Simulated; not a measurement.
## HfO2: band edges, effective masses and transport

Wanted: the gap, valleys, effective masses and constant-relaxation-time transport of HfO2.

Calculated with an electronic-structure code; DFT PBEsol, scalar-relativistic, plane waves, PAW; PAW set soft_1.

### Step 1. Starting point

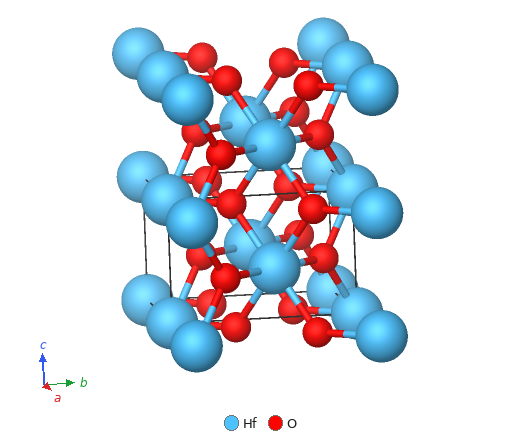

Start, viewed slightly off an axis; hafnium blue, oxygen red. 2×1×2 cells are drawn. Some periodic images of atoms are drawn too.

As a file:

```cif
data_structure
_symmetry_space_group_name_H-M 'P4_2/mnm'
_symmetry_Int_Tables_number 136
_cell_length_a 4.8135
_cell_length_b 4.8135
_cell_length_c 3.2054
_cell_angle_alpha 90.000
_cell_angle_beta 90.000
_cell_angle_gamma 90.000
_cell_volume 74.27
loop_
_atom_site_label
_atom_site_type_symbol
_atom_site_symmetry_multiplicity
_atom_site_Wyckoff_symbol
_atom_site_fract_x
_atom_site_fract_y
_atom_site_fract_z
_atom_site_occupancy
Hf1 Hf 2 a 0.00000 0.00000 0.00000 1
O1 O 4 f 0.19496 0.80504 0.50000 1
```

### Step 2. A first look on a coarse mesh

A coarse mesh with broad smearing shows cheaply whether there is a gap and how far the cell is from rest. The later settings follow from it.

Input file input.yaml:

```yaml
crystal:
  lattice:
    - [4.81353299, 0.0, 0.0]
    - [0.0, 4.81353299, 0.0]
    - [0.0, 0.0, 3.20541541]
  atoms:
    - { symbol: Hf, position: [0.0, 0.0, 0.0] }
    - { symbol: Hf, position: [0.5, 0.5, 0.5] }
    - { symbol: O, position: [0.19495512, 0.80504488, 0.5] }
    - { symbol: O, position: [0.30504488, 0.30504488, 0.0] }
    - { symbol: O, position: [0.69495512, 0.69495512, 0.0] }
    - { symbol: O, position: [0.80504488, 0.19495512, 0.5] }
kpoints:
  mp_grid: { grid: [4, 4, 6] }
hamiltonian:
  xc: pbesol
  pseudopotentials: { kind: paw, paw: { folder: soft_1 }, xc_functional: pbe }
scf:
  occupations: { method: gaussian, width: 0.1 }
output:
  forces: true
  stress: true
  eigenvalues: true
basis:
  ecutwfc: 600.0
```

The run is started by

```
dft run input.yaml --threads 4 --pin off --max-ram 16384MiB --backend cpu --events-out ev --progress --plain --runs-dir out
```

Numbers of over 12 decimals in the logs are rounded to 6 here.

The log of the run:

```text
Engine: dft, aarch64-unknown-linux-gnu
Pseudopotentials: kind: paw
Pseudopotential: Hf, paw, valence charge 26, recommended cutoff 420 eV (normal), soft_1/Hf.paw
Pseudopotential: O, paw, valence charge 6, recommended cutoff 420 eV (normal), soft_1/O.paw
Functional definition: PBEsol
  exchange = pbesol_x
  correlation = pbesol_c
Crystal: 6 atoms, lattice volume = 74.270 Å³
Basis set: ecut = 600 eV, 2505 PW (Γ), exchange–correlation on 80×80×54 points (8 copies of the dense FFT grid, shifted against one another)
Bands: 46, of which v1, the nominal top of the filled ones, is band 38 counted from 1 (37 counted from 0)
Symmetry: 16 space group operations
Space group: P42/mnm (ITA 136), of the structure as read, at distance tolerance 4.2e-5 Å
k-points: 24 of 96
Non-local potential: Hf, projectors of the file, l = 0: 3, l = 1: 2, l = 2: 2, l = 3: 3
Non-local potential: O, projectors of the file, l = 0: 2, l = 1: 2, l = 2: 1
PAW form: soft (Blöchl's): semilocal exchange-correlation on the pseudo side does not see the compensation charge
PAW frozen core: Hf, regenerated for the run's functional, and the local potential with it (the file was generated under x = pbe(κ = 0.804, μ = 0.219515), c = pbe(β = 0.066725))
PAW frozen core: O, regenerated for the run's functional, and the local potential with it (the file was generated under x = pbe(κ = 0.804, μ = 0.219515), c = pbe(β = 0.066725))
PAW one-centre angular grid: Hf, 590 points (default); XC on 64 Gauss nodes
PAW one-centre angular grid: O, 110 points (default); XC on 64 Gauss nodes
Initial density: superposition of atomic densities (chi_scale 0.1, normalization cell, long waves kept (reshape's long-wave potential 0.00 eV rms))
Initial wavefunctions: pseudopotential atomic-orbital guess
Functional: x = pbesol(κ = 0.804, μ = 0.123457), c = pbesol(β = 0.046)
SCF iter   1: F=—  HF=-33453.339001 eV  |F-HF|=—  |Δ(HF+E_count)|=         —  Δρ=8.85e-2  dr2=4.76e0  ethr=3.10e-3  ⟨swp⟩=5.2  Hψ=3595  notcnv=0
preconditioner: auto → Resta (q_TF=auto, 2.739 Å⁻¹)  ε∞=4.7  [insulator: Δε(μ)=2.945 eV  Ē_g=19.043 eV  σ=0.100 eV  W_gap=1.00  n_scr=30 (ndim 8)  ℏωp=36.6 eV  f_vac=0.004  D(μ)=0.00/eV (n_scr^D=0)  ε∞_Penn≈4.7]
SCF iter   2: F=—  HF=-33452.213223 eV  |F-HF|=—  |Δ(HF+E_count)|=    1.13e0  Δρ=4.06e-2  dr2=1.17e0  ethr=3.10e-3  ⟨swp⟩=2.9  Hψ=2376  notcnv=0  defer=47
SCF iter   3: F=—  HF=-33451.886997 eV  |F-HF|=—  |Δ(HF+E_count)|=   3.26e-1  Δρ=2.18e-2  dr2=3.30e-1  ethr=1.54e-3  ⟨swp⟩=2.0  Hψ=1910  notcnv=0  defer=47
SCF iter   4: F=—  HF=-33451.786070 eV  |F-HF|=—  |Δ(HF+E_count)|=   1.01e-1  Δρ=7.79e-3  dr2=2.99e-2  ethr=4.35e-4  ⟨swp⟩=2.2  Hψ=2170  notcnv=0  defer=43
SCF iter   5: F=—  HF=-33451.805084 eV  |F-HF|=—  |Δ(HF+E_count)|=   1.90e-2  Δρ=3.76e-3  dr2=1.11e-2  ethr=3.93e-5  ⟨swp⟩=2.1  Hψ=1827  notcnv=0  defer=19
automatic band count: iteration 5 solves 45 bands in place of 46: the levels show a gap, and the empty bands left out lie too high to hold charge; the band table lists the bands solved (type scf.n_extra_bands for more)
SCF iter   6: F=—  HF=-33451.799579 eV  |F-HF|=—  |Δ(HF+E_count)|=   5.50e-3  Δρ=7.85e-4  dr2=3.94e-4  ethr=1.46e-5  ⟨swp⟩=2.0  Hψ=2012  notcnv=0  defer=19
SCF iter   7: F=—  HF=-33451.800333 eV  |F-HF|=—  |Δ(HF+E_count)|=   7.54e-4  Δρ=4.70e-4  dr2=1.30e-4  ethr=5.18e-7  ⟨swp⟩=2.0  Hψ=1967  notcnv=0  defer=19
SCF iter   8: F=—  HF=-33451.800361 eV  |F-HF|=—  |Δ(HF+E_count)|=   2.81e-5  Δρ=6.52e-5  dr2=3.32e-6  ethr=1.71e-7  ⟨swp⟩=2.0  Hψ=1965  notcnv=0  defer=19
SCF iter   9: F=—  HF=-33451.800376 eV  |F-HF|=—  |Δ(HF+E_count)|=   1.46e-5  Δρ=1.18e-5  dr2=1.11e-7  ethr=4.37e-9  ⟨swp⟩=2.7  Hψ=1926  notcnv=0  defer=19
SCF iter  10: F=-33451.800376 eV  HF=-33451.800376 eV  |F-HF|=2.12e-9  |Δ(HF+E_count)|=   8.61e-8  Δρ=1.96e-6  dr2=2.52e-9  ethr=1.32e-10  ⟨swp⟩=9.8  Hψ=4668  notcnv=0
SCF 1 converged in 10 iterations: F = -33451.800376 eV  dr2 = 2.52e-9
  greatest PAW one-centre occupation: 0.999 electrons in one spin orbital (limit 2), on the Hf atom at site 1 (counted from 0), in its partial waves of l = 0
SCF converged after 10 iterations
Free energy (F): -33451.800376 eV
Harris-Foulkes:  -33451.800376 eV  (|F-HF|=2.12e-9)
Internal energy: -33451.800376 eV  (E = F + TS)
E sigma→0 (E₀):  -33451.800376 eV
Fermi energy:    13.399391 eV
--- Per-component energies (eV) ---
  E_band       = -194.815973
  E_kinetic    = 1483.242026
  E_local      = -15443.163329  (includes V_loc(G=0)·N_el)
  E_nonlocal   = 355.382683
  E_hartree    = 7295.977019
  E_xc         = -810.525935
  E_vxc        = -870.259641  (∫ρ·V_xc dr)
  E_paw        = -15789.067726  (= ΣΔE_a)
  E_vpaw       = -311.974217  (= ΣTr[D̂ρ^β])
  E_aug_tail   = 0.000818  (compensation charges beyond the density's cutoff)
  E_ewald      = -10546.289195
  E_core_change = 2.643264  (= ΣΔE_core)
  E_smearing   = -0.000000  (= −TS)
  E_closure    = 0.000000  (closes the sum)
  Σ components = -33451.800376   (vs F -33451.800376, Δ=0.00e0)
--- Forces (eV/Å), atoms counted from 1 ---
  atom   1  Hf     0.00000000    -0.00000000     0.00000000
  atom   2  Hf     0.00000000     0.00000000     0.00000000
  atom   3  O      0.01150929    -0.01150929     0.00000000
  atom   4  O     -0.01150929    -0.01150929     0.00000000
  atom   5  O      0.01150929     0.01150929     0.00000000
  atom   6  O     -0.01150929     0.01150929     0.00000000
  max |Σ_I F_I| component: 3.47e-18 eV/Å
--- Stress (GPa, compression-positive) ---
        1.953813       0.000000       0.000000
        0.000000       1.953813       0.000000
        0.000000       0.000000       1.882932
  P = ⅓ Tr σ = 1.9302 GPa (19.302 kbar)
--- Band table (eV; the first three rows and the last of 24) ---
  k-point 0: bands = [... 34 lower, 10.7985, 11.0508, 11.0508, 11.4360, 15.3628, 15.5314, 16.6697, 17.0303, ... 3 higher]
  k-point 1: bands = [... 34 lower, 9.9154, 10.7097, 10.7097, 11.2403, 15.8941, 16.3195, 16.4860, 16.9787, ... 3 higher]
  k-point 2: bands = [... 34 lower, 9.8798, 10.3755, 10.3755, 10.5058, 16.4491, 16.7627, 17.2627, 17.2627, ... 3 higher]
  k-point 23: bands = [... 34 lower, 10.3543, 10.3543, 10.9728, 10.9728, 16.5602, 16.5602, 17.2921, 17.2921, ... 3 higher]
```

The job ended after 4.3 s (4 threads of Arm Neoverse N1, shared host; peak memory 0.48 GiB; 16 s of CPU time).

A gap read on the k-mesh alone can miss the band edges.

This step gave:

```yaml
free_energy: -33451.8004 eV
pressure: 1.930 GPa
energy_per_atom: -5575.3001 eV
volume_per_atom: 12.38 Å³/atom
vbm_k: 0, 0, 0
cbm_k: 0, 0, 0
gap_on_the_ground_state_mesh: 3.927 eV
direct_gap_on_the_ground_state_mesh: 3.927 eV
```

The cell starts compressed (1.9 GPa), and the mesh shows a gap of 3.93 eV.

### Step 3. Relaxation

Band edges move by tens of meV for each per cent of volume, so cell and ions are relaxed before anything is read from the bands.

Edit input.yaml of step 2 so:

```diff
@@ -18,3 +18,3 @@
 scf:
-  occupations: { method: gaussian, width: 0.1 }
+  occupations: { method: gaussian, width: 0.02 }
 output:
@@ -25 +25,6 @@
   ecutwfc: 600.0
+relax:
+  adjacent_minimum: "off"
+  f_tol: 0.005
+  max_steps: 80
+  cell: { stress_tol: 0.05 }
```

The log of the run:

```text
[...]
Crystal: 6 atoms, lattice volume = 74.270 Å³
Basis set: ecut = 600 eV, 2505 PW (Γ), exchange–correlation on 80×80×54 points (8 copies of the dense FFT grid, shifted against one another)
Bands: 46, of which v1, the nominal top of the filled ones, is band 38 counted from 1 (37 counted from 0)
Symmetry: 16 space group operations
[...]
k-points: 24 of 96
[...]
SCF iter   1: F=—  HF=-33453.338995 eV  |F-HF|=—  |Δ(HF+E_count)|=         —  Δρ=8.85e-2  dr2=4.76e0  ethr=3.10e-3  ⟨swp⟩=5.0  Hψ=3547  notcnv=0
[...]
SCF iter  10: F=-33451.800376 eV  HF=-33451.800376 eV  |F-HF|=2.12e-9  |Δ(HF+E_count)|=   8.79e-8  Δρ=1.97e-6  dr2=2.49e-9  ethr=1.32e-10  ⟨swp⟩=10.5  Hψ=4681  notcnv=0
SCF 1 converged in 10 iterations: F = -33451.800376 eV  dr2 = 2.49e-9
[...]
relax step   1: F+E_penalty+E_count = -33451.80037609 eV  Δ(F+E_penalty+E_count) = +0.000e0 eV  max|allowed force component| = 1.151e-2 eV/Å  Δτ_max = 0.0000 Å  P = +1.930 GPa  Ω = 74.270 Å³  (10 SCF iters, dr2 threshold 1.00e-7 eV, accepted)
Crystal: 6 atoms, lattice volume = 75.012 Å³
[...]
iter 1 solved again at ethr=2.86e-6 eV; its pass at ethr=3.10e-3 eV (dr2=2.18e-3 eV) is discarded
[...]
SCF iter   6: F=-33451.804014 eV  HF=-33451.804014 eV  |F-HF|=1.51e-7  |Δ(HF+E_count)|=   8.46e-8  Δρ=1.19e-5  dr2=1.04e-7  ethr=7.89e-10  ⟨swp⟩=3.3  Hψ=4940  notcnv=0
SCF 2 converged in 6 iterations: F = -33451.804014 eV  dr2 = 1.04e-7
relax step   2: F+E_penalty+E_count = -33451.80401430 eV  Δ(F+E_penalty+E_count) = -3.638e-3 eV  max|allowed force component| = 1.926e-2 eV/Å  Δτ_max = 0.0013 Å  P = -0.295 GPa  Ω = 75.012 Å³  energy of the carried Pulay correction = -9.285e-5 eV  (6 SCF iters, dr2 threshold 6.00e-7 eV, accepted)
Crystal: 6 atoms, lattice volume = 74.920 Å³
[...]
SCF iter   5: F=-33451.804166 eV  HF=-33451.804166 eV  |F-HF|=1.11e-8  |Δ(HF+E_count)|=   7.59e-9  Δρ=9.73e-6  dr2=5.71e-8  ethr=3.12e-10  ⟨swp⟩=4.2  Hψ=3995  notcnv=0
SCF 3 converged in 5 iterations: F = -33451.804166 eV  dr2 = 5.71e-8
relax step   3: F+E_penalty+E_count = -33451.80416597 eV  Δ(F+E_penalty+E_count) = -1.517e-4 eV  max|allowed force component| = 6.086e-4 eV/Å  Δτ_max = 0.0013 Å  P = -0.036 GPa  Ω = 74.920 Å³  energy of the carried Pulay correction = -8.149e-5 eV  (5 SCF iters, dr2 threshold 2.37e-7 eV, accepted)
[...]
relax step   4: F+E_penalty+E_count = -33451.80418379 eV  Δ(F+E_penalty+E_count) = -1.782e-5 eV  max|allowed force component| = 2.085e-3 eV/Å  Δτ_max = 0.0003 Å  P = +0.009 GPa  Ω = 74.911 Å³  energy of the carried Pulay correction = -8.030e-5 eV  (4 SCF iters, dr2 threshold 5.97e-8 eV, accepted)
[...]
SCF iter   6: F=-33451.804263 eV  HF=-33451.804263 eV  |F-HF|=7.28e-12  |Δ(HF+E_count)|=  7.06e-10  Δρ=2.50e-7  dr2=2.35e-11  ethr=1.00e-12  ⟨swp⟩=4.0  Hψ=3900  notcnv=0
SCF 5 converged in 6 iterations: F = -33451.804263 eV  dr2 = 2.35e-11
relax step   5: F+E_penalty+E_count = -33451.80426318 eV  Δ(F+E_penalty+E_count) = -7.940e-5 eV  max|allowed force component| = 2.088e-3 eV/Å  Δτ_max = 0.0000 Å  P = +0.010 GPa  Ω = 74.911 Å³  stress off target by 1.78e-2 GPa  SCF on the basis re-selected at this cell (its energy is not comparable with the rows above)  (6 SCF iters)
basis re-selected at this cell: Δ(F+E_penalty+E_count) = -7.940e-5 eV, ΔP = +0.000 GPa vs the last step (what re-selecting the basis moved, of the pressure what is left beyond the Pulay correction that the steps carried, after the strain that the cell walked since its last selection, with what the two solves' SCF thresholds leave and, on support functions, any second-order correction that the steps lacked; it is no m [...]
SCF converged after 6 iterations
Free energy (F): -33451.804263 eV
[...]
Internal energy: -33451.804263 eV  (E = F + TS)
E sigma→0 (E₀):  -33451.804263 eV
Fermi energy:    13.244777 eV
[...]
--- Forces (eV/Å), atoms counted from 1 ---
  atom   1  Hf     0.00000000     0.00000000     0.00000000
  atom   2  Hf     0.00000000    -0.00000000     0.00000000
  atom   3  O     -0.00208822     0.00208822     0.00000000
  atom   4  O      0.00208822     0.00208822     0.00000000
  atom   5  O     -0.00208822    -0.00208822     0.00000000
  atom   6  O      0.00208822    -0.00208822     0.00000000
  max |Σ_I F_I| component: 8.67e-19 eV/Å
--- Stress (GPa, compression-positive) ---
        0.017825       0.000000       0.000000
        0.000000       0.017825       0.000000
        0.000000       0.000000      -0.006955
  P = ⅓ Tr σ = 0.0096 GPa (0.096 kbar)
--- Band table (eV; the first three rows and the last of 24) ---
  k-point 0: bands = [... 34 lower, 10.6576, 10.9043, 10.9043, 11.2983, 15.1913, 15.3719, 16.4926, 16.8557, ... 4 higher]
  k-point 1: bands = [... 34 lower, 9.7802, 10.5628, 10.5628, 11.1078, 15.7212, 16.1526, 16.3100, 16.8001, ... 4 higher]
  k-point 2: bands = [... 34 lower, 9.7395, 10.2305, 10.2305, 10.3865, 16.2701, 16.5937, 17.0743, 17.0743, ... 4 higher]
  k-point 23: bands = [... 34 lower, 10.2288, 10.2288, 10.8295, 10.8295, 16.3856, 16.3856, 17.0989, 17.0989, ... 4 higher]
--- Relaxed structure (4 steps of the walk, 4 accepted, 1 SCFs on fresh bases) ---
  F+E_penalty+E_count = -33451.80426318 eV   max|allowed force component| = 2.088e-3 eV/Å   (the final SCF, on the basis selected at the relaxed cell)
  cell:  # Å, volume = 74.9109 Å³
    - [4.830655, 0, 0.0]
    - [0, 4.830655, 0.0]
    - [0.0, 0.0, 3.210207]
  atoms:
    - { symbol: Hf, position: [0, 0, 0.0] }
    - { symbol: Hf, position: [0.500000, 0.500000, 0.500000] }
    - { symbol: O, position: [0.194980, 0.805020, 0.500000] }
    - { symbol: O, position: [0.305020, 0.305020, 0.0] }
    - { symbol: O, position: [0.694980, 0.694980, 0.0] }
    - { symbol: O, position: [0.805020, 0.194980, 0.500000] }
```

Run time: 18 s. Hardware: 4 threads; peak memory 0.52 GiB; 69 s of CPU time.

The steps of the relaxation:

```tsv
step	energy less that of the first step (eV)	largest force component (eV/Å)	pressure (GPa)	volume (Å³)
1	0.0000	0.0115	1.93	74.27
2	-0.0036	0.0193	-0.30	75.01
3	-0.0038	0.0006	-0.04	74.92
4	-0.0038	0.0021	0.01	74.91
5*	-0.0039	0.0021	0.01	74.91
```

Relaxation steps marked * repeat the geometry before them on a plane-wave basis chosen anew for their cell, so energy and pressure can jump there.

The run keeps the 16 symmetry operations that it works with, so distortions that break them were not tested.

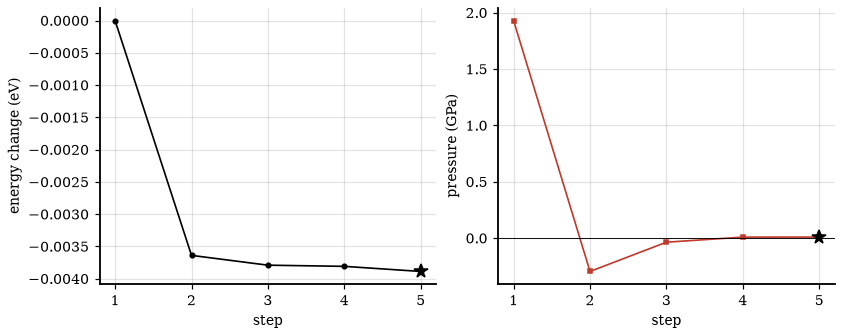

Energy and pressure along the relaxation. Stars mark steps on a basis chosen anew.

```tsv
conventional cell, symmetrised	before	after	change
a (Å)	4.814	4.831	+0.4 %
b (Å)	4.814	4.831	+0.4 %
c (Å)	3.205	3.210	+0.1 %
volume (Å³/atom)	12.38	12.49	+0.9 %
```

The relaxed structure:

```xyz
6
Lattice="4.8307 0.0000 0.0000 0.0000 4.8307 0.0000 0.0000 0.0000 3.2102" Properties=species:S:1:pos:R:3 pbc="T T T"
Hf    0.0000    0.0000    0.0000
Hf    2.4153    2.4153    1.6051
O     0.9419    3.8888    1.6051
O     1.4734    1.4734    0.0000
O     3.3572    3.3572    0.0000
O     3.8888    0.9419    1.6051
```

This step gave:

- free energy: -33451.8043 eV
- pressure: 0.009565 GPa
- energy per atom: -5575.3007 eV
- volume per atom: 12.49 Å³/atom
- gap on the ground-state mesh: 3.893 eV
- direct gap on the ground-state mesh: 3.893 eV

The relaxation ends with a largest force component of 0.0021 eV/Å and a pressure of 0.01 GPa.

### Step 4. Tighter thresholds

The runs that follow take small differences, which need a base closer to rest than an ordinary relaxation gives.

input.yaml, the sections that differ from step 3:

```yaml
crystal:
  lattice:
    - [4.8306546214, 0.0, 0.0]
    - [0.0, 4.8306546214, 0.0]
    - [0.0, 0.0, 3.210206956]
  atoms:
    - { symbol: Hf, position: [0.0, 0.0, 0.0] }
    - { symbol: Hf, position: [0.5, 0.5, 0.5] }
    - { symbol: O, position: [0.1949803111, 0.8050196889, 0.5] }
    - { symbol: O, position: [0.3050196889, 0.3050196889, 0.0] }
    - { symbol: O, position: [0.6949803111, 0.6949803111, 0.0] }
    - { symbol: O, position: [0.8050196889, 0.1949803111, 0.5] }
scf:
  occupations: { method: fixed }
relax:
  adjacent_minimum: "off"
  f_tol: 0.001
  max_steps: 60
  cell: { stress_tol: 0.01 }
# kpoints, hamiltonian, output, basis: as in step 3
```

The log of the run:

```text
[...]
Crystal: 6 atoms, lattice volume = 74.911 Å³
Basis set: ecut = 600 eV, 2505 PW (Γ), exchange–correlation on 80×80×54 points (8 copies of the dense FFT grid, shifted against one another)
Bands: 46, of which v1, the nominal top of the filled ones, is band 38 counted from 1 (37 counted from 0)
Symmetry: 16 space group operations
[...]
k-points: 24 of 96
[...]
cell:  # Å, volume = 74.9158 Å³
    - [4.830900, 0, 0.0]
    - [0, 4.830900, 0.0]
    - [0.0, 0.0, 3.210091]
  atoms:
    - { symbol: Hf, position: [0, 0, 0.0] }
    - { symbol: Hf, position: [0.5, 0.5, 0.5] }
    - { symbol: O, position: [0.194964, 0.805036, 0.5] }
    - { symbol: O, position: [0.305036, 0.305036, 0.0] }
    - { symbol: O, position: [0.694964, 0.694964, 0.0] }
    - { symbol: O, position: [0.805036, 0.194964, 0.5] }
[key lines of the parts left out:]
SCF converged after 6 iterations
Free energy (F): -33451.804264 eV
Fermi energy:    11.296964 eV
P = ⅓ Tr σ = 0.0015 GPa (0.015 kbar)
```

The job ended after 14 s (4 threads; peak memory 0.51 GiB).

Little changed from the start: no atom moved by 0.005 Å and no cell edge by 0.1 %.

This step gave:

```yaml
pressure: 0.001457 GPa
gap_on_the_ground_state_mesh: 3.894 eV
direct_gap_on_the_ground_state_mesh: 3.894 eV
```

[end of part 1 of 2]

[Launcher and loader lines and one remark on files are left out of these logs.]

[Logs are printed without paths, hosts, clocks, repeated set-up lines and the standing remarks that a program may print on its own settings, such as how far it seeks lower states.]

[Hosts, paths, dates, database ids (printed as entryN), source tags and the programs' standing remarks are cut or masked in the printed files.]
